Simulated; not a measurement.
# ZnS: band gap under strain

ZnS in the cubic space group F4̄3m, with a = 5.439 Å. The plane perpendicular to [111] was stretched or squeezed and the cell left free along [111], as in a thin film on a substrate; bands by Quantum ESPRESSO with PBE. The gap is that between the band edges, searched over the whole zone.

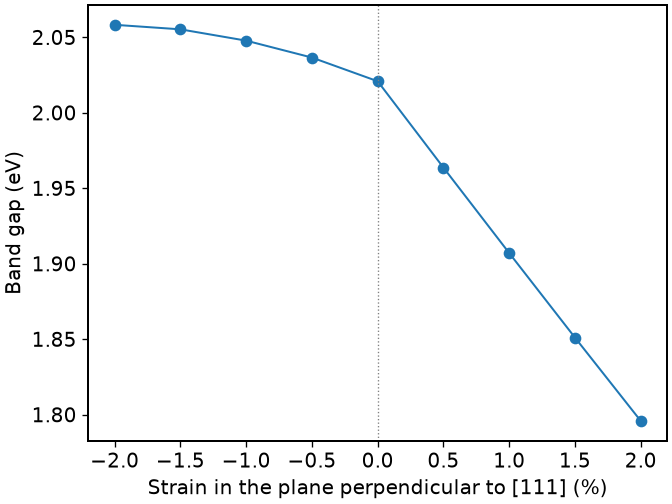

The gap is 2.02 eV without strain. At 0.5 % of compression it widens by 16 meV, at 0.5 % of stretching it narrows by 57 meV. The two slopes differ since strain splits band edges that are degenerate in the cubic crystal. The gap itself is probably too small, as PBE gaps mostly are.

Values given without a source come from calculations.

Wall times in the study that this comes from, which may hold more runs than are used here (Quantum ESPRESSO's pw.x, PBE, ZnS, 2 atoms, cutoff 45 Ry), all on 4 MPI ranks of Arm Neoverse V2, shared host:

| run | k-mesh | dense mesh | runs | wall time |
| --- | --- | --- | --- | --- |
| SCF | 6×6×6 | – | 1 | 2.6 s |
| cell relaxation | 8×8×8 | – | 1 | 17 s |
| SCF | 8×8×8 | – | 2 | 4 to 4.6 s each |
| relaxation of atoms | 8×8×8 | – | 16 | 6.6 to 28 s each |
| states at fixed density | 10×10×10 | 10×10×10 | 1 | 6.5 s |
| bands at fixed density | – | – | 18 | 3.5 to 6.7 s each |
| states at fixed density | 12×12×12 | 12×12×12 | 8 | 9.8 to 11 s each |

Each time is that of one step. Some steps read the files of earlier runs, which need not all be listed here.

[This study's Quantum ESPRESSO runs used version 7.5.]
